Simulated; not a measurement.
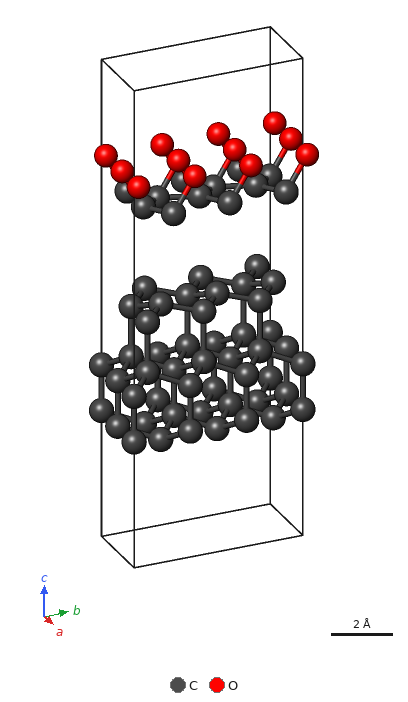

**Figure 1.** The structure (ball-and-stick view of the 2 × 3 repeat of the cell, with the vacuum cut short, seen slightly off an axis). An atom can appear more than once, as a periodic image.

**Single-point calculation, with input and output: C₈O (part 1 of 3)**

- system: C₈O (slab, 9 atoms in the cell)
- method: DFT, PBEsol, plane waves, PAW, spin-polarised

The structure derives from an entry of the Crystallography Open Database. Figures and captions count atoms from 1; the log counts them from 0 in places.

Log
```
Engine: dft, x86_64-unknown-linux-gnu
Pseudopotentials: kind: paw
Pseudopotential: C, paw, valence charge 4, recommended cutoff 420 eV (normal), C.paw
Pseudopotential: O, paw, valence charge 6, recommended cutoff 420 eV (normal), O.paw
Functional definition: PBEsol
  exchange = pbesol_x
  correlation = pbesol_c
Crystal: 9 atoms, lattice volume = 140.374 Å³
Basis set: ecut = 700 eV, 6027 PW (Γ), exchange–correlation on 48×48×450 points (8 copies of the dense FFT grid, shifted against one another)
Bands: 29, of which v1, the nominal top of the filled ones, is band 19 counted from 1 (18 counted from 0)
Symmetry: 2 space group operations
k-points: 43 of 144 (time reversal used)
Non-local potential: C, projectors of the file, l = 0: 2, l = 1: 2, l = 2: 1
Non-local potential: O, projectors of the file, l = 0: 2, l = 1: 2, l = 2: 1
PAW form: soft (Blöchl's): semilocal exchange-correlation on the pseudo side does not see the compensation charge
PAW frozen core: C, regenerated for the run's functional, and the local potential with it (the file was generated under x = pbe(κ = 0.804, μ = 0.2195149727645171), c = pbe(β = 0.06672455060314922))
PAW frozen core: O, regenerated for the run's functional, and the local potential with it (the file was generated under x = pbe(κ = 0.804, μ = 0.2195149727645171), c = pbe(β = 0.06672455060314922))
PAW one-centre angular grid: C, 110 points (default); XC on 64 Gauss nodes
PAW one-centre angular grid: O, 110 points (default); XC on 64 Gauss nodes
Starting moments: Σ|m| = 2 μB on 1 of 9 sites
Initial wavefunctions: pseudopotential atomic-orbital guess
Functional: x = pbesol(κ = 0.804, μ = 0.12345679012345678), c = pbesol(β = 0.046)
```

Cost: the run behind this (9 atoms in its input) took 76 s of wall time on 2 threads of Intel Xeon Platinum 8259CL (Skylake/Cascade Lake), with a peak memory of 0.94 GiB. Launch command: `dft run input.yaml --threads 2 --pin off --max-ram 5120MiB --backend cpu --events-out ev --progress --plain --runs-dir out`. The host was shared, and the program was a development build.
